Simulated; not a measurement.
Run report: Ti5Si10H, single-point calculation

- system: Ti5Si10H (slab, 16 atoms in the cell)
- method: DFT, PBE, dispersion d3bj, plane waves, PAW, no spin polarisation

The structure derives from an entry of the Crystallography Open Database. Figures and captions count atoms from 1; the log counts them from 0 in places.

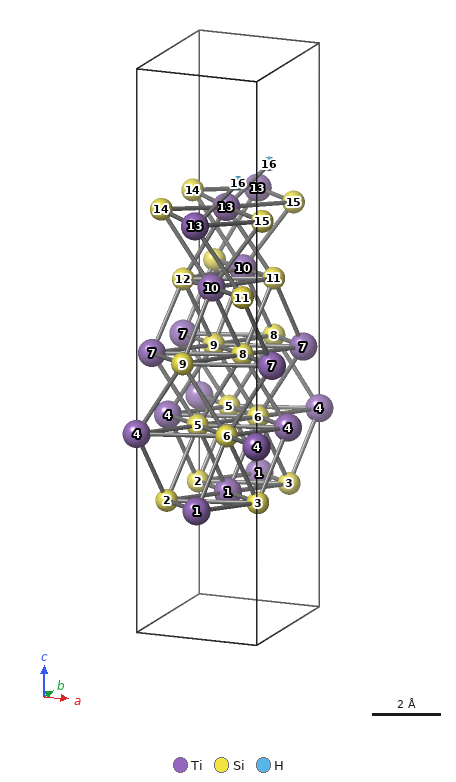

**Figure 1.** The structure (ball-and-stick view of the 1 × 2 repeat of the cell, with the vacuum cut short, seen slightly off an axis; atoms are numbered from 1 in the order of the input). An atom can appear more than once, as a periodic image.

**Input file**
```yaml
crystal:
  lattice:
    - [4.7035829134, 0.0, 0.0]
    - [-2.3206826702, 4.0912252649, 0.0]
    - [0.0, 0.0, 27.461461116]
  atoms:
    - { symbol: Ti, position: [0.5, 0.0, 0.3095246813] }
    - { symbol: Si, position: [0.1634549967, 0.3365450033, 0.3095246813] }
    - { symbol: Si, position: [0.8365450033, 0.6634549967, 0.3095246813] }
    - { symbol: Ti, position: [0.0, 0.0, 0.3865550065] }
    - { symbol: Si, position: [0.3365450033, 0.6634549967, 0.3865550065] }
    - { symbol: Si, position: [0.6634549967, 0.3365450033, 0.3865550065] }
    - { symbol: Ti, position: [-0.0017757583, 0.4950292779, 0.4641182897] }
    - { symbol: Si, position: [0.6646165201, 0.8361115017, 0.4647303228] }
    - { symbol: Si, position: [0.3397656054, 0.1638647064, 0.463974761] }
    - { symbol: Ti, position: [0.4951112519, 0.4991609145, 0.5420509054] }
    - { symbol: Si, position: [0.8387965837, 0.165545044, 0.5431288016] }
    - { symbol: Si, position: [0.1682981397, 0.8401407223, 0.5397159651] }
    - { symbol: Ti, position: [0.4869919466, -0.0030224593, 0.6191107012] }
    - { symbol: Si, position: [0.121572953, 0.3214882628, 0.6257218598] }
    - { symbol: Si, position: [0.8664389894, 0.6887478639, 0.6153254305] }
    - { symbol: H, position: [0.805538643, 0.1507827042, 0.6673236293] }
basis:
  ecutwfc: 420
  ecutrho_ratio: 8
kpoints:
  mp_grid: { grid: [7, 7, 1] }
hamiltonian:
  xc: pbe
  dispersion: d3bj
scf:
  occupations: { method: gaussian, width: 0.1 }
output:
  forces: true
  eigenvalues: true
efield:
  axis: 3
  dipole_correction: true
  ramp_width: 0.04
```

Run on 2 threads of Intel Xeon (Emerald Rapids), 192 GiB of memory available, shared host.

Run as:
```bash
dft run input.yaml --threads 2 --pin off --max-ram 5120MiB --backend cpu --events-out ev --progress --plain --runs-dir out
```

**The program's output**
```
Engine: dft, x86_64-unknown-linux-gnu
Pseudopotentials: kind: paw
Pseudopotential: Ti, paw, valence charge 12, recommended cutoff 420 eV (normal), Ti.paw
Pseudopotential: Si, paw, valence charge 4, recommended cutoff 420 eV (normal), Si.paw
Pseudopotential: H, paw, valence charge 1, recommended cutoff 420 eV (normal), H.paw
Functional definition: PBE
  parameter kappa = 0.804
  parameter beta = 0.06672455060314922
  exchange = pbe_x(kappa = kappa, mu = beta*pi^2/3)
  correlation = pbe_c(beta = beta)
Crystal: 16 atoms, lattice volume = 528.452 Å³
Basis set: ecut = 420 eV, 10301 PW (Γ), exchange–correlation on 90×90×540 points (8 copies of the dense FFT grid, shifted against one another)
Bands: 67, of which v1, the nominal top of the filled ones, is band 51 counted from 1 (50 counted from 0)
Symmetry: 1 space group operations
Space group: P1 (ITA 1), of the structure as read, at distance tolerance 8.1e-5 Å
k-points: 25 of 49 (time reversal used)
Non-local potential: Ti, projectors of the file, l = 0: 3, l = 1: 2, l = 2: 3, l = 3: 1
Non-local potential: Si, projectors of the file, l = 0: 2, l = 1: 2, l = 2: 2
Non-local potential: H, projectors of the file, l = 0: 2, l = 1: 1
PAW form: soft (Blöchl's): semilocal exchange-correlation on the pseudo side does not see the compensation charge
PAW one-centre angular grid: Ti, 590 points (default); XC on 64 Gauss nodes
PAW one-centre angular grid: Si, 110 points (default); XC on 64 Gauss nodes
PAW one-centre angular grid: H, 110 points (default); XC on 64 Gauss nodes
Initial density: superposition of atomic densities (neutral atoms: chi_scale 0, normalization atom), corrected by the library's trained network
Initial wavefunctions: pseudopotential atomic-orbital guess
Functional: x = pbe(κ = 0.804, μ = 0.2195149727645171), c = pbe(β = 0.06672455060314922)
SCF iter   1: F=—  HF=-18882.565883 eV  |F-HF|=—  |Δ(HF+E_count)|=         —  Δρ=6.58e-3  dr2=1.47e0  ethr=1.77e-3  p=-0.052 e·Å  D=-1.79e-2 V/Å  ΔV_dip=0.49 eV  dr2_dipole=3.47e-3  V_vac-E_F(+/−)=4.56/4.07 eV  ⟨swp⟩=9.0  Hψ=8951  notcnv=0
efield: sawtooth ramp at fractional position 0.9684 (placed from the atoms, in the widest stretch of the axis that holds none; the zero of the levels goes with the place), width 0.0400; the density the first Hamiltonian is built on has a dipole p = -0.052 e·Å; the dipole correction subtracts the counter field D = -1.79e-2 V/Å, which shifts the + side's vacuum level by +0.49 eV against the − side's; the planar-averaged density in the ramp window peaks in size at 6.1e-6 e/Å³
preconditioner: auto → LDOS  [metal: Δε(μ)=0.018 eV  Ē_g=6.098 eV  σ=0.100 eV  W_gap=0.10  n_scr=96 (ndim 8)  ℏωp=12.6 eV  f_vac=0.534  D(μ)=6.62/eV (n_scr^D=12)  β→1.0]
SCF iter   2: F=—  HF=-18882.511214 eV  |F-HF|=—  |Δ(HF+E_count)|=   5.47e-2  Δρ=3.12e-3  dr2=3.46e-1  ethr=1.45e-3  p=-0.067 e·Å  D=-2.29e-2 V/Å  ΔV_dip=0.63 eV  dr2_dipole=3.47e-3  V_vac-E_F(+/−)=4.39/3.77 eV  ⟨swp⟩=2.0  Hψ=2129  notcnv=0  defer=214
SCF iter   3: F=—  HF=-18882.494256 eV  |F-HF|=—  |Δ(HF+E_count)|=   1.70e-2  Δρ=5.20e-4  dr2=5.81e-3  ethr=3.43e-4  p=-0.065 e·Å  D=-2.24e-2 V/Å  ΔV_dip=0.61 eV  dr2_dipole=1.24e-3  V_vac-E_F(+/−)=4.42/3.81 eV  ⟨swp⟩=2.3  Hψ=1927  notcnv=0  defer=215
SCF iter   4: F=—  HF=-18882.494446 eV  |F-HF|=—  |Δ(HF+E_count)|=   1.89e-4  Δρ=1.50e-4  dr2=2.93e-4  ethr=5.75e-6  p=-0.066 e·Å  D=-2.27e-2 V/Å  ΔV_dip=0.62 eV  dr2_dipole=3.72e-5  V_vac-E_F(+/−)=4.42/3.80 eV  ⟨swp⟩=2.4  Hψ=2308  notcnv=0  defer=215
SCF iter   5: F=—  HF=-18882.494513 eV  |F-HF|=—  |Δ(HF+E_count)|=   6.79e-5  Δρ=4.80e-5  dr2=2.95e-5  ethr=2.90e-7  p=-0.066 e·Å  D=-2.27e-2 V/Å  ΔV_dip=0.62 eV  dr2_dipole=2.49e-6  V_vac-E_F(+/−)=4.42/3.80 eV  ⟨swp⟩=2.5  Hψ=2725  notcnv=0  defer=215
SCF iter   6: F=—  HF=-18882.494554 eV  |F-HF|=—  |Δ(HF+E_count)|=   4.06e-5  Δρ=2.43e-5  dr2=1.03e-5  ethr=2.92e-8  p=-0.066 e·Å  D=-2.26e-2 V/Å  ΔV_dip=0.62 eV  dr2_dipole=9.71e-7  V_vac-E_F(+/−)=4.42/3.80 eV  ⟨swp⟩=2.8  Hψ=3043  notcnv=0  defer=191
SCF iter   7: F=—  HF=-18882.494554 eV  |F-HF|=—  |Δ(HF+E_count)|=   1.62e-7  Δρ=8.80e-6  dr2=1.59e-6  ethr=1.02e-8  p=-0.066 e·Å  D=-2.26e-2 V/Å  ΔV_dip=0.62 eV  dr2_dipole=3.17e-7  V_vac-E_F(+/−)=4.42/3.80 eV  ⟨swp⟩=2.1  Hψ=2184  notcnv=0  defer=191
SCF iter   8: F=—  HF=-18882.494554 eV  |F-HF|=—  |Δ(HF+E_count)|=   3.01e-7  Δρ=2.68e-6  dr2=1.32e-7  ethr=1.57e-9  p=-0.066 e·Å  D=-2.25e-2 V/Å  ΔV_dip=0.62 eV  dr2_dipole=1.11e-8  V_vac-E_F(+/−)=4.42/3.81 eV  ⟨swp⟩=2.0  Hψ=2123  notcnv=0  defer=191
SCF iter   9: F=-18882.494555 eV  HF=-18882.494555 eV  |F-HF|=4.52e-9  |Δ(HF+E_count)|=   3.48e-8  Δρ=1.16e-6  dr2=1.60e-8  ethr=9.90e-11  p=-0.066 e·Å  D=-2.25e-2 V/Å  ΔV_dip=0.62 eV  dr2_dipole=8.26e-10  V_vac-E_F(+/−)=4.43/3.81 eV  ⟨swp⟩=20.1  Hψ=9772  notcnv=0
SCF 1 converged in 9 iterations: F = -18882.494555 eV  dr2 = 1.60e-8
  greatest PAW one-centre occupation: 0.999 electrons in one spin orbital (limit 2), on the Ti atom at site 9 (counted from 0), in its partial waves of l = 0
```

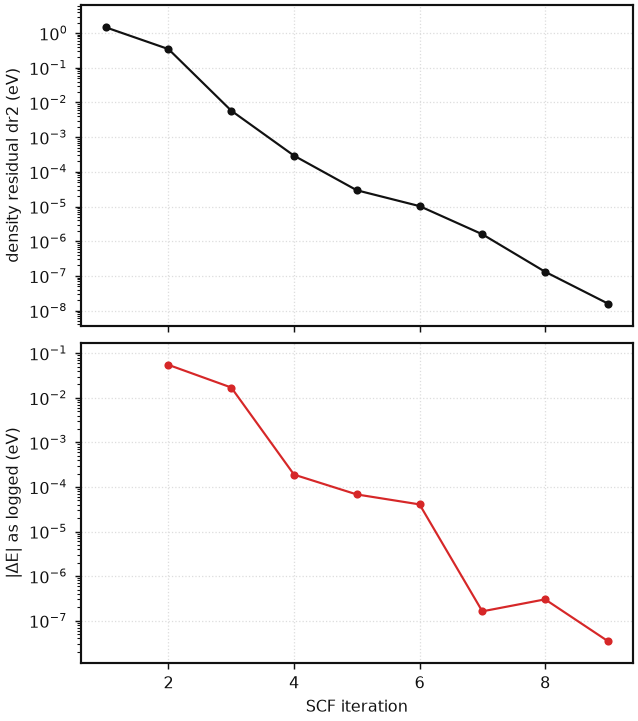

**Figure 2.** Convergence of the self-consistent field: density residual dr2 and size of the energy change against the SCF iteration. The residual falls at every step.

```
SCF converged after 9 iterations
Free energy (F): -18882.494555 eV
Harris-Foulkes:  -18882.494555 eV  (|F-HF|=4.52e-9)
Internal energy: -18882.459914 eV  (E = F + TS)
E sigma→0 (E₀):  -18882.477234 eV
Entropy (-TS):   -0.034641 eV (-2.165 meV/atom)
Fermi energy:    2.688224 eV
Dipole field:    D = -0.022499 V/Å  (p = -0.065706 e·Å, saw-weighted, corrected)
Work function:   Φ+ = 4.4248 eV   Φ− = 3.8070 eV
Levels:          The Fermi level and band energies are counted from a zero that moves with the ramp; work functions are not
--- Per-component energies (eV) ---
  E_band       = -1544.433898
  E_kinetic    = 1807.346197
  E_local      = -87159.116147  (includes V_loc(G=0)·N_el)
  E_nonlocal   = 296.526126
  E_hartree    = 42751.077276
  E_xc         = -1062.793167
  E_vxc        = -1108.577198  (∫ρ·V_xc dr)
  E_paw        = -10366.348428  (= ΣΔE_a)
  E_vpaw       = -881.394761  (= ΣTr[D̂ρ^β])
  E_aug_tail   = -0.000027  (compensation charges beyond the density's cutoff)
  E_efield     = 0.000739  (sawtooth field / dipole correction)
  E_vefield    = -1.375209  (∫n·V_field dr)
  E_ewald      = 34857.445958
  E_disp       = -6.598439  (pairwise vdW)
  E_smearing   = -0.034641  (= −TS)
  E_closure    = -0.000000  (closes the sum)
  Σ components = -18882.494555   (vs F -18882.494555, Δ=0.00e0)
--- Forces (eV/Å), atoms counted from 1 ---
  atom   1  Ti     0.00175091    -0.00280105    -0.35704539
  atom   2  Si    -0.01218527     0.20380356    -0.13558805
  atom   3  Si     0.01903006    -0.21659628    -0.14501504
  atom   4  Ti    -0.05325781     0.01035443     0.28877705
  atom   5  Si     0.05946942    -0.07458239     0.22067593
  atom   6  Si    -0.01604828     0.07594430     0.12465882
  atom   7  Ti     0.00495871     0.00341236    -0.00294799
  atom   8  Si     0.00097538     0.00326340     0.00606331
  atom   9  Si    -0.00400903     0.00088796     0.00062413
  atom  10  Ti     0.00268405     0.00141901     0.00113206
  atom  11  Si     0.00363873     0.00019127     0.00279252
  atom  12  Si     0.00814414     0.00266288    -0.00584929
  atom  13  Ti    -0.00608997    -0.01214273    -0.00310467
  atom  14  Si    -0.00353501    -0.00612591     0.00309599
  atom  15  Si    -0.01019747     0.00774420     0.00775082
  atom  16  H      0.00467419     0.00255950    -0.00604330
  max |Σ_I F_I| component: 2.31e-5 eV/Å
--- Band table (eV; the first three rows and the last of 25) ---
  k-point 0: bands = ["-54.1813", "-53.9354", "-53.6335", "-53.6140", "-53.5535", "-30.6367", "-30.4629", "-30.3826", "-30.2916", "-30.2494", "-30.2265", "-30.0124", "-29.9840", "-29.9783", "-29.9677", "-29.9413", "-29.9241", "-29.8905", "-29.8600", "-29.8557", "-9.9454", "-9.2329", "-8.0858", "-6.6067", "-5.0734", "-3.0447", "-2.9042", "-2.6744", "-2.5986", "-2.3796", "-2.2754", "-1.9539", "-1.8444", "-1.5214", "-1.2244", "-1.0438", "-0.8431", "-0.5542", "-0.4489", "-0.0899", "0.2939", "0.5295", "0.6803", "0.8826", "0.8954", "1.0473", "1.2407", "1.3803", "1.4531", "1.6894", "2.1890", "2.9937", "3.0779", "3.2798", "3.3581", "3.4968", "3.8237", "3.9643", "4.3370", "5.7700", "5.8189", "5.8598", "5.8894", "5.9473", "5.9878", "6.0335", "6.0554"]
  k-point 1: bands = ["-54.1813", "-53.9353", "-53.6335", "-53.6137", "-53.5537", "-30.6366", "-30.4638", "-30.3828", "-30.2923", "-30.2498", "-30.2278", "-30.0117", "-29.9894", "-29.9755", "-29.9681", "-29.9419", "-29.9268", "-29.8862", "-29.8602", "-29.8563", "-9.7715", "-9.0691", "-7.9411", "-6.4841", "-4.9887", "-4.0690", "-4.0177", "-3.0975", "-2.8878", "-2.6381", "-2.2616", "-2.1465", "-1.6450", "-1.1498", "-0.7951", "-0.6226", "-0.4072", "-0.2253", "-0.0640", "0.0299", "0.3042", "0.3458", "0.6621", "0.8388", "1.1323", "1.2944", "1.3685", "1.4297", "1.5618", "1.6388", "2.3295", "2.7897", "3.0110", "3.1384", "3.3340", "3.4180", "3.6825", "3.8472", "4.2634", "5.2691", "5.4714", "5.5926", "5.6280", "5.6688", "5.7420", "5.8512", "5.9029"]
  k-point 2: bands = ["-54.1812", "-53.9352", "-53.6335", "-53.6133", "-53.5541", "-30.6365", "-30.4660", "-30.3833", "-30.2938", "-30.2506", "-30.2307", "-30.0104", "-29.9969", "-29.9738", "-29.9687", "-29.9425", "-29.9323", "-29.8776", "-29.8612", "-29.8576", "-9.2716", "-8.6084", "-7.5595", "-6.2316", "-5.4359", "-5.2421", "-4.6881", "-4.0657", "-3.5052", "-3.1960", "-2.4047", "-2.2413", "-1.7411", "-1.1394", "-0.9377", "-0.6752", "-0.3346", "0.0212", "0.1265", "0.2803", "0.6453", "0.9214", "1.1531", "1.2422", "1.3883", "1.4626", "1.6261", "1.8373", "1.9231", "2.1815", "2.5459", "2.5899", "3.0528", "3.1754", "3.2455", "3.5563", "3.7115", "3.9479", "3.9955", "4.8120", "4.9403", "5.1751", "5.2500", "5.3362", "5.3826", "5.5041", "5.6507"]
  k-point 24: bands = ["-54.1811", "-53.9352", "-53.6327", "-53.6138", "-53.5543", "-30.6384", "-30.4642", "-30.3879", "-30.2924", "-30.2537", "-30.2286", "-30.0160", "-30.0015", "-29.9800", "-29.9628", "-29.9389", "-29.9332", "-29.8702", "-29.8634", "-29.8587", "-8.7932", "-8.2148", "-7.2069", "-6.3766", "-6.1448", "-5.5756", "-4.8551", "-4.3429", "-3.8910", "-3.3784", "-2.5673", "-2.2597", "-1.9902", "-1.5658", "-1.0882", "-0.6104", "-0.2836", "0.0236", "0.2166", "0.4450", "0.6536", "1.0572", "1.1142", "1.3356", "1.3978", "1.7188", "1.8437", "2.0365", "2.2152", "2.3953", "2.6934", "2.9346", "3.0942", "3.2266", "3.5953", "3.6494", "3.8614", "4.0196", "4.3109", "4.6842", "4.8321", "4.9977", "5.2299", "5.2730", "5.3830", "5.5038", "5.6545"]
```

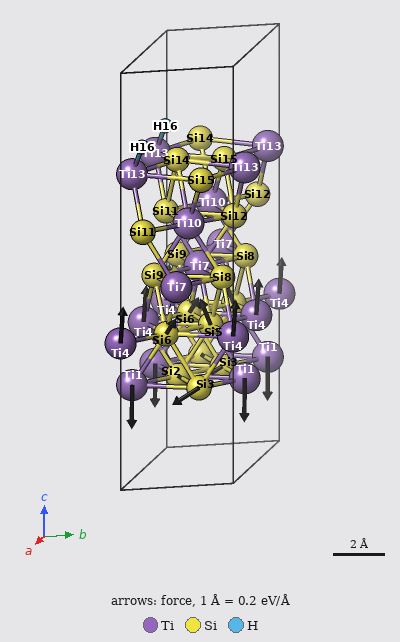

**Figure 3.** Forces on the atoms as black arrows (ball-and-stick view of the 2 × 1 repeat of the cell, with the vacuum cut short, seen slightly off an axis; atoms are numbered from 1 in the order of the input); the smallest are left out. The largest act on Ti1 (0.36 eV/Å); Ti4 (0.29 eV/Å); Si3 (0.26 eV/Å); Si2 (0.25 eV/Å), among others. The geometry is not a stationary point of this energy.

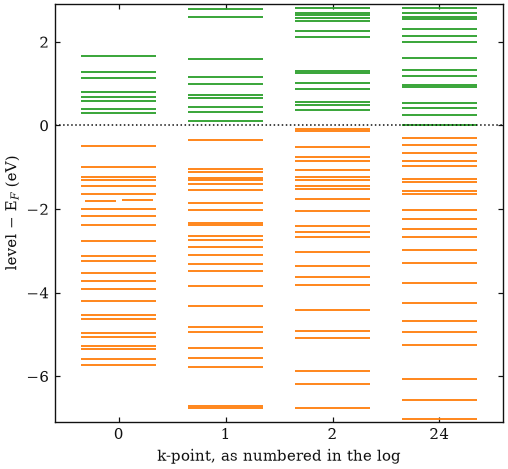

**Figure 4.** Kohn–Sham levels near the Fermi level (dotted) at the few k-points that the log prints; levels within 0.02 eV of each other stand side by side. The system is metallic on the full mesh.

**Results in brief**

```csv
quantity,value
outcome,converged
electrons treated,101
free energy,−18882.4946 eV
Fermi energy,2.688 eV
gap on the k-point mesh,none (metallic)
largest force (length of the vector),0.357 eV/Å
wall time,30 s (CPU time 60 s)
peak memory,1.5 GiB
```

**Remarks**

Settings chosen away from the usual ones: basis.ecutrho_ratio set to 8.
